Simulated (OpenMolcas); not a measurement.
**Run report: Cu³⁺, multiconfigurational calculation**

Cu³⁺, among 4 point charges of −2 e at 2.12 Å, tetrahedron (Td), whose field is part of the energies. Computed at this level: state-averaged CASSCF, active space 8 electrons in the shell 3d, basis ANO-RCC-VTZP, DKH2 scalar Hamiltonian, spin-orbit coupling by RASSI with atomic mean-field integrals (OpenMolcas).

### Input
```
&GATEWAY
Coord
1

Cu 0.0 0.0 0.0
Basis=ANO-RCC-VTZP
Group=NoSym
NoMove
AngMom=0.0 0.0 0.0
AMFI
XField
4 Angstrom 0
1.223983 1.223983 1.223983 -2.000000
1.223983 -1.223983 -1.223983 -2.000000
-1.223983 1.223983 -1.223983 -2.000000
-1.223983 -1.223983 1.223983 -2.000000
&SEWARD
&RASSCF
FileOrb=start.orb
Symmetry=1
Spin=3
nActEl=8 0 0
Inactive=9
Ras2=5
CIRoot=10 10 1
SDav=10
CIMx=300
Iter=120 100
PrWF=0.3
OrbListing=Nothing
MaxOrb=0
>>> COPY $Project.JobIph JOB001
&RASSCF
FileOrb=start.orb
Symmetry=1
Spin=1
nActEl=8 0 0
Inactive=9
Ras2=5
CIRoot=15 15 1
SDav=15
CIMx=300
Iter=120 100
PrWF=0.3
OrbListing=Nothing
MaxOrb=0
>>> COPY $Project.JobIph JOB002
&RASSI
NrOfJobIphs=2 10 15
1 2 3 4 5 6 7 8 9 10
1 2 3 4 5 6 7 8 9 10 11 12 13 14 15
IphNames
JOB001
JOB002
EJob
SpinOrbit
DIPRint=1.0
SOCoupling=1000.0
Subsets=2
Property=9
'ANGMOM' 1 'ANGMOM' 2 'ANGMOM' 3 'MLTPL  1' 1 'MLTPL  1' 2 'MLTPL  1' 3
'AMFI' 1 'AMFI' 2 'AMFI' 3
SOProperty=3
'ANGMOM' 1 'ANGMOM' 2 'ANGMOM' 3
```

The file start.orb holds starting orbitals from an earlier step. A driver script formed the levels outside the program, from RASSI's spin-orbit matrix and the active-space energies, averaged over the components of each term or state.

Hardware: 1 thread of Arm Neoverse V2, 24 GiB of memory available, shared host.

Command:
```bash
OMP_NUM_THREADS=1 MOLCAS_MEM=1689 MOLCAS_PROJECT=a pymolcas a.inp > a.log  # once for each step of the input, in one work folder
```

### Output (extracts)
```
--- SEWARD ---
Basis set label: CU.ANO-RCC...6S5P3D2F1G.

      Electronic valence basis set:
      ------------------
      Associated Effective Charge  29.000000 au
      Associated Actual Charge     29.000000 au
      Nuclear Model: Point charge

      Shell  nPrim  nBasis  Cartesian Spherical Contaminant
         s      21       6        X
         p      15       5        X
         d      10       3                 X
         f       6       2                 X
         g       4       1                 X
                  Relativistic Douglas-Kroll-Hess integrals:
                    - DKH order of Hamiltonian: 2
                    - DKH order of Properties : 0
                  Atomic mean-field integrals
--- RASSCF ---
Wave function specifications:
      -----------------------------

      Number of closed shell electrons          18
      Number of electrons in active shells       8
      Max number of holes in RAS1 space          0
      Max nr of electrons in RAS3 space          0
      Number of inactive orbitals                9
      Number of active orbitals                  5
      Number of secondary orbitals              45
      Spin quantum number                      1.0
      State symmetry                             1
Orbital specifications:
      -----------------------

      Symmetry species                           1
                                                 a
      Frozen orbitals                            0
      Inactive orbitals                          9
      Active orbitals                            5
      RAS1 orbitals                              0
      RAS2 orbitals                              5
      RAS3 orbitals                              0
      Secondary orbitals                        45
      Deleted orbitals                           0
      Number of basis functions                 59
      Number of CSFs                            10
      Number of root(s) required                10
      Iter CI   SX   CI       RASSCF       Energy    max ROT     max BLB   max BLB  Level Ln srch  Step   QN
          iter iter root      energy       change     param      element    value   shift minimum  type update
 Nr of preliminary CI iterations:   1
      Total energies have been shifted. Add                -1000.00 au
        1   1   10    0  -656.45790195    0.00E+00  -1.54E-01*  13  30 1  7.49E-01*  0.00   0.00    SX    NO
        2   1   13    0  -656.82804287   -3.70E-01*  5.38E-02    7  21 1  4.61E-01*  0.00   0.00    SX    NO
        3   1   12    0  -656.89025000   -6.22E-02* -5.50E-02    8  22 1 -2.74E-01*  0.00   0.00    SX    NO
        4   1   13    0  -656.91610139   -2.59E-02*  4.04E-02    9  23 1  2.14E-01*  0.00   0.00    SX    NO
        5   1   12    0  -656.92813930   -1.20E-02* -1.63E-02    9  23 1 -1.62E-01*  0.00   0.56    LS   YES
        6   1   11    0  -656.94680136   -1.87E-02*  2.26E-03   14  31 1  1.20E-02*  0.00   1.08    QN   YES
        7   1    8    0  -656.94693605   -1.35E-04* -3.72E-05    7  21 1  6.21E-04*  0.00   0.98    QN   YES
        8   1    7    0  -656.94693622   -1.68E-07*  9.06E-06    6  17 1 -7.22E-05   0.00   1.10    QN   YES
        9   1    5    0  -656.94693623   -3.40E-09   1.60E-06   10  23 1 -4.36E-06   0.00   1.08    QN   YES
      Convergence after  9 iterations
       10   1    5    0  -656.94693623   -4.50E-11   1.60E-06    6  17 1  1.07E-06   0.00   1.08    QN   YES
      Natural orbitals and occupation numbers for root  1
      sym 1:   1.010766   2.000000   1.989234   1.010766   1.989234
      Natural orbitals and occupation numbers for root  2
      sym 1:   1.043369   1.043369   2.000000   1.956631   1.956631
      Natural orbitals and occupation numbers for root  3
      sym 1:   1.940317   1.059683   2.000000   1.059683   1.940317
::    RASSCF root number  1 Total energy:  -1656.97924911
::    RASSCF root number  2 Total energy:  -1656.97924911
::    RASSCF root number  3 Total energy:  -1656.97924911
::    RASSCF root number  4 Total energy:  -1656.97705809
::    RASSCF root number  5 Total energy:  -1656.97705809
::    RASSCF root number  6 Total energy:  -1656.97705809
::    RASSCF root number  7 Total energy:  -1656.97433126
::    RASSCF root number  8 Total energy:  -1656.87536979
::    RASSCF root number  9 Total energy:  -1656.87536979
::    RASSCF root number 10 Total energy:  -1656.87536979
--- RASSCF ---
Wave function specifications:
      -----------------------------

      Number of closed shell electrons          18
      Number of electrons in active shells       8
      Max number of holes in RAS1 space          0
      Max nr of electrons in RAS3 space          0
      Number of inactive orbitals                9
      Number of active orbitals                  5
      Number of secondary orbitals              45
      Spin quantum number                      0.0
      State symmetry                             1
Orbital specifications:
      -----------------------

      Symmetry species                           1
                                                 a
      Frozen orbitals                            0
      Inactive orbitals                          9
      Active orbitals                            5
      RAS1 orbitals                              0
      RAS2 orbitals                              5
      RAS3 orbitals                              0
      Secondary orbitals                        45
      Deleted orbitals                           0
      Number of basis functions                 59
      Number of CSFs                            15
      Number of root(s) required                15
      Iter CI   SX   CI       RASSCF       Energy    max ROT     max BLB   max BLB  Level Ln srch  Step   QN
          iter iter root      energy       change     param      element    value   shift minimum  type update
 Nr of preliminary CI iterations:   1
      Total energies have been shifted. Add                -1000.00 au
        1   1   10    0  -656.84796542    0.00E+00   3.27E-03   10  27 1 -1.14E-02*  0.00   0.00    SX    NO
        2   1   10    0  -656.84806532   -9.99E-05* -1.36E-03    7  22 1 -8.69E-03*  0.00   0.00    SX    NO
        3   1   10    0  -656.84808045   -1.51E-05* -1.18E-03    7  22 1  5.66E-03*  0.00   0.00    SX    NO
        4   1    9    0  -656.84808938   -8.93E-06* -9.30E-04    7  22 1 -4.73E-03*  0.00   0.00    SX    NO
        5   1    9    0  -656.84809507   -5.70E-06* -4.12E-04    7  22 1  3.74E-03*  0.00   0.56    LS   YES
        6   1    5    0  -656.84810511   -1.00E-05*  1.95E-06    6  17 1  1.58E-05   0.00   1.00    QN   YES
        7   1    4    0  -656.84810511   -3.02E-10   4.14E-07    6  17 1  4.10E-06   0.00   1.18    QN   YES
      Convergence after  7 iterations
        8   1    4    0  -656.84810511   -1.09E-11   4.14E-07    7  25 1  1.24E-07   0.00   1.18    QN   YES
      Natural orbitals and occupation numbers for root  1
      sym 1:   1.407112   1.979451   1.445820   1.691838   1.475779
      Natural orbitals and occupation numbers for root  2
      sym 1:   1.999570   1.413775   1.410679   1.573376   1.602600
      Natural orbitals and occupation numbers for root  3
      sym 1:   1.395923   1.437513   1.923910   1.440568   1.802086
::    RASSCF root number  1 Total energy:  -1656.89341238
::    RASSCF root number  2 Total energy:  -1656.89341238
::    RASSCF root number  3 Total energy:  -1656.89341238
::    RASSCF root number  4 Total energy:  -1656.89203499
::    RASSCF root number  5 Total energy:  -1656.89203499
::    RASSCF root number  6 Total energy:  -1656.84611029
::    RASSCF root number  7 Total energy:  -1656.84611029
::    RASSCF root number  8 Total energy:  -1656.84611029
::    RASSCF root number  9 Total energy:  -1656.84494468
::    RASSCF root number 10 Total energy:  -1656.84494468
::    RASSCF root number 11 Total energy:  -1656.84471085
::    RASSCF root number 12 Total energy:  -1656.84471085
::    RASSCF root number 13 Total energy:  -1656.84471085
::    RASSCF root number 14 Total energy:  -1656.84421938
::    RASSCF root number 15 Total energy:  -1656.65069745
--- RASSI ---
SPIN-FREE ENERGIES:
  (Shifted by EMIN (a.u.) =      -1656.9792491084)

 SF State       Relative EMIN(au)   Rel lowest level(eV)    D:o, cm**(-1)      L_eff

     1             0.0000000000        0.0000000000              0.0000         3.0
     2             0.0000000000        0.0000000000              0.0000         3.0
     3             0.0000000000        0.0000000000              0.0000         3.0
     4             0.0021910147        0.0596205459            480.8721         3.0
     5             0.0021910147        0.0596205459            480.8721         3.0
     6             0.0021910147        0.0596205459            480.8721         3.0
     7             0.0049178435        0.1338213397           1079.3419         3.0
    11             0.0858367288        2.3357363821          18838.9844         2.0
    12             0.0858367288        2.3357363821          18838.9844         2.0
    13             0.0858367288        2.3357363821          18838.9844         2.0
    14             0.0872141205        2.3732171182          19141.2869         2.0
    15             0.0872141205        2.3732171182          19141.2869         2.0
    10             0.1038793142        2.8267001408          22798.8742         1.0
     8             0.1038793142        2.8267001408          22798.8742         1.0
     9             0.1038793142        2.8267001408          22798.8742         1.0
    16             0.1331388174        3.6228917842          29220.5929         4.0
    17             0.1331388174        3.6228917842          29220.5929         4.0
    18             0.1331388174        3.6228917842          29220.5929         4.0
    19             0.1343044317        3.6546097645          29476.4156         4.0
    20             0.1343044317        3.6546097645          29476.4156         4.0
    21             0.1345382592        3.6609725368          29527.7348         4.0
    22             0.1345382592        3.6609725368          29527.7348         4.0
    23             0.1345382592        3.6609725368          29527.7348         4.0
    24             0.1350297237        3.6743459672          29635.5988         4.0
    25             0.3285516604        8.9403461335          72108.7546         0.0
     Dipole printing threshold changed to   1.00000000E+00

++ Dipole transition strengths (spin-free states):
   -----------------------------------------------
     for osc. strength at least  1.00000000E+00

  ( Max oscillator strength is only    4.4272301164340672E-008 )
--
Eigenvalues of complex Hamiltonian:
   -----------------------------------
  (Shifted by EMIN (a.u.) =      -1656.9792491084)

 SO State       Relative EMIN(au)   Rel lowest level(eV)    D:o, cm**(-1)     J-value

     1            -0.0062466574        0.0000000000              0.0000         3.2
     2            -0.0055509524        0.0189310968            152.6896         3.4
     3            -0.0055509524        0.0189310968            152.6896         3.1
     4            -0.0055509524        0.0189310968            152.6896         3.1
     5            -0.0049213793        0.0360626551            290.8649         2.9
     6            -0.0049213793        0.0360626551            290.8649         3.5
     7            -0.0034190724        0.0769425073            620.5832         3.1
     8            -0.0034190724        0.0769425073            620.5832         3.3
     9            -0.0034190724        0.0769425073            620.5832         3.0
    10             0.0035364917        0.2662130484           2147.1530         2.6
    11             0.0035364917        0.2662130484           2147.1530         2.4
    12             0.0035364917        0.2662130484           2147.1530         2.1
    13             0.0036081960        0.2681642230           2162.8903         2.3
    14             0.0036081960        0.2681642230           2162.8903         2.4
    15             0.0036081960        0.2681642230           2162.8903         2.4
    16             0.0042353705        0.2852305083           2300.5392         2.4
    17             0.0085345007        0.4022158027           3244.0892         1.9
    18             0.0085345007        0.4022158027           3244.0892         1.3
    19             0.0103499231        0.4516159607           3642.5284         1.8
    20             0.0103499230        0.4516159607           3642.5284         1.3
    21             0.0103499231        0.4516159607           3642.5284         1.8
    22             0.0844042275        2.4667362430          19895.5695         1.6
    23             0.0844042275        2.4667362430          19895.5695         1.8
    24             0.0844042275        2.4667362430          19895.5695         1.2
    25             0.0855449630        2.4977772370          20145.9321         1.7
    26             0.0855449630        2.4977772370          20145.9321         1.5
    27             0.1038030933        2.9946062715          24153.1285         1.8
    28             0.1038030933        2.9946062715          24153.1285         1.8
    29             0.1038030933        2.9946062715          24153.1285         1.1
    30             0.1040032502        3.0000528198          24197.0578         2.0
    31             0.1040032502        3.0000528198          24197.0578         1.0
    32             0.1059214298        3.0522491455          24618.0496         1.0
    33             0.1059214298        3.0522491455          24618.0496         0.6
    34             0.1059214298        3.0522491455          24618.0496         0.7
    35             0.1075117825        3.0955248459          24967.0917         0.0
    36             0.1332617069        3.7962159844          30618.5468         3.1
    37             0.1332617069        3.7962159844          30618.5468         3.4
    38             0.1332617069        3.7962159844          30618.5468         3.1
    39             0.1344275462        3.8279400896          30874.4190         3.4
    40             0.1344275462        3.8279400896          30874.4190         2.9
    41             0.1346572631        3.8341910054          30924.8360         2.5
Weights of the five most important spin-orbit-free states for each spin-orbit state.

 SO State  Total energy (au)           Spin-free states, spin, and weights
 -------------------------------------------------------------------------------------------------------
    1        -0.006247       1 1.0  0.3331    2 1.0  0.3331    3 1.0  0.3331   24 0.0  0.0008   10 1.0  0.0000
    2        -0.005551       3 1.0  0.3653    2 1.0  0.3621    6 1.0  0.1378    5 1.0  0.0751    4 1.0  0.0523
    3        -0.005551       1 1.0  0.3623    3 1.0  0.2909    4 1.0  0.1654    2 1.0  0.0807    5 1.0  0.0791
    4        -0.005551       1 1.0  0.3652    2 1.0  0.2911    5 1.0  0.1110    6 1.0  0.1067    3 1.0  0.0777
    5        -0.004921       6 1.0  0.2265    3 1.0  0.2248    4 1.0  0.1848    5 1.0  0.1548    1 1.0  0.1311
    6        -0.004921       5 1.0  0.2226    2 1.0  0.2116    4 1.0  0.1926    1 1.0  0.1575    6 1.0  0.1509
    7        -0.003419       7 1.0  0.2646    5 1.0  0.2603    6 1.0  0.2294    2 1.0  0.1102    1 1.0  0.0508
    8        -0.003419       7 1.0  0.2646    4 1.0  0.2368    6 1.0  0.1976    5 1.0  0.0977    3 1.0  0.0813
    9        -0.003419       7 1.0  0.2646    4 1.0  0.2529    5 1.0  0.1741    1 1.0  0.1086    6 1.0  0.1051
   10         0.003536       5 1.0  0.3959    6 1.0  0.1923    4 1.0  0.1462    2 1.0  0.1291    1 1.0  0.1192
   11         0.003536       6 1.0  0.2952    5 1.0  0.2515    4 1.0  0.1877    3 1.0  0.1183    2 1.0  0.1116
   12         0.003536       4 1.0  0.4004    6 1.0  0.2469    3 1.0  0.1301    1 1.0  0.1106    5 1.0  0.0871
```

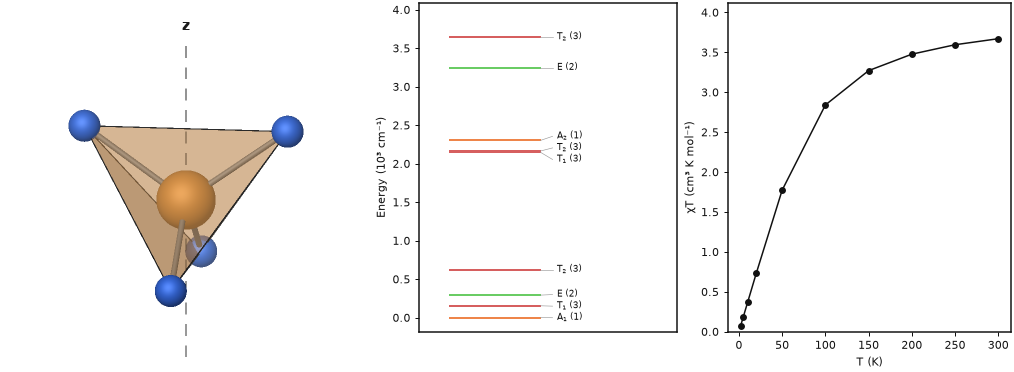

Cu³⁺ (3d⁸) among 4 point charges of −2 e at 2.12 Å, arranged as: tetrahedron (Td), with its levels and susceptibility. Labels give the representation in O, Td, D4 or D3 as the site allows (double group for half-integer spin) where it could be assigned and, in brackets, the degeneracy; spin-free states, where drawn, share the zero of the spin-orbit levels. Powder susceptibility by Van Vleck's formula. The ground level is A₁, non-degenerate, 100 % from states of spin multiplicity 3. The next level lies at 153 cm⁻¹ (T₁). χT is 0.0728 cm³ K mol⁻¹ at 2 K and 3.67 at 300 K, an effective moment of 5.42 μB.

### Key numbers

- outcome: converged
- energy of the lowest spin-free term: −1656.97925 hartree
- energy of the lowest spin-orbit level: −1656.98550 hartree
- largest spread among components of a term: 0.0 cm⁻¹
- wall time: 5.4 s

### Remarks

Without dynamic correlation the splittings between terms come out too large, often by 20 to 50 %. Limits: point charges lack covalency, field too small at true ligand charges.
